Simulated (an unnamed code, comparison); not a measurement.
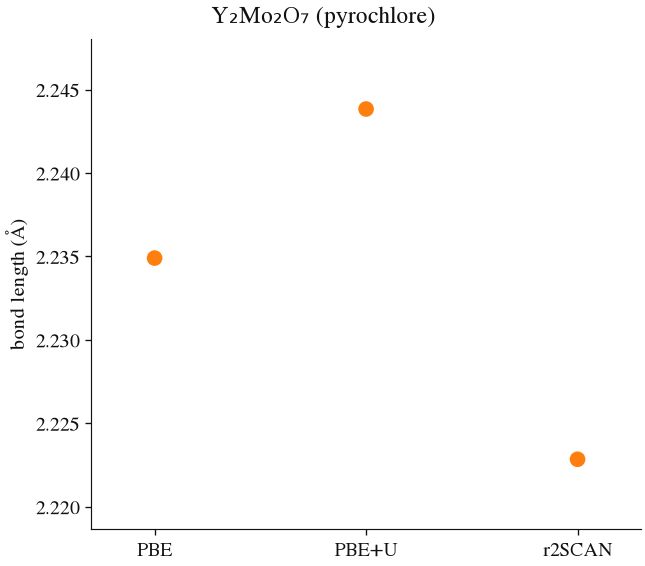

The plot gives the distance Y–O(b) of Y₂Mo₂O₇ (pyrochlore), space group Fd-3m (No. 227) by several levels of theory; the measured value is left out.

Calculation (unnamed code): density functional and related methods for the ideal system with static nuclei, beside a published experiment.

- measurement temperature: 15 K

The measurement: XAFS, Y K edge; polycrystalline, near-stoichiometric.

Settings: PBE: 420 eV, k mesh 4×4×4, own relaxed cell; PBE+U: 420 eV, k mesh 4×4×4, own relaxed cell; r2SCAN: 500 eV, k mesh 4×4×4, own relaxed cell.

Levels marked +U use U_eff: Mo 4.4 eV.

Where does the measured value lie?

Answer. The measured value is 2.225 ± 0.001 Å. Nearest: r2SCAN. From nearest to farthest: r2SCAN 2.223 (−0.1 %); PBE 2.235 (+0.4 %); PBE+U 2.244 (+0.8 %) (values in Å). The measurement lies within the span of the levels.

Note: about the measurement: local distance from XAFS fit; sample has local lattice disorder; about the measurement and the calculation: same bond, to the two 8b oxygens around Y; local XAFS distance at 15 K against the static ideal crystal.

Notes kept with the whole set of runs made for this paper; some concern runs or levels that aren't shown here:
- Several PBE runs start on purpose from the saved state of the run before and warn of a different spin seed; their moments stay within 0.005 μB of the ground state's.
- Several PBE+U runs start on purpose from the saved state of the run before and warn of a different spin seed; their moments stay within 0.005 μB of the ground state's.
- The PBE+U state lowers the symmetry to space group 88 (strain up to 0.2 %, atoms up to 0.10 Å off their sites); cell and positions are averaged back to Fd-3m for the comparison.
- Under +U the open shells can settle in a state that is not the lowest; the run searched for lower states on a coarse mesh only.
- Under PBE the start 'ferrimagnetic, in the primitive chemical cell' did not keep its moments' pattern (largest moment at the end 1.11 μB, energy +11.2 meV/atom against the lowest ranked state) and is left out of the ranking.

Wall times with 22 atoms in the input, where recorded: r2SCAN relaxation, 35 s on 8 threads of Intel Xeon Platinum 8259CL (Skylake/Cascade Lake); PBE+U fixed-volume relaxation, 39 s on 8 threads of Arm Neoverse N1; PBE cell relaxation, 98 s on 8 threads of Arm Neoverse N1. Launch command: `dft run input.yaml --threads 8 --pin off --max-ram 22528MiB --backend cpu --events-out ev --progress --plain --runs-dir out`. This isn't a like-for-like benchmark. The hosts were shared with other jobs. The unnamed code was a development build.
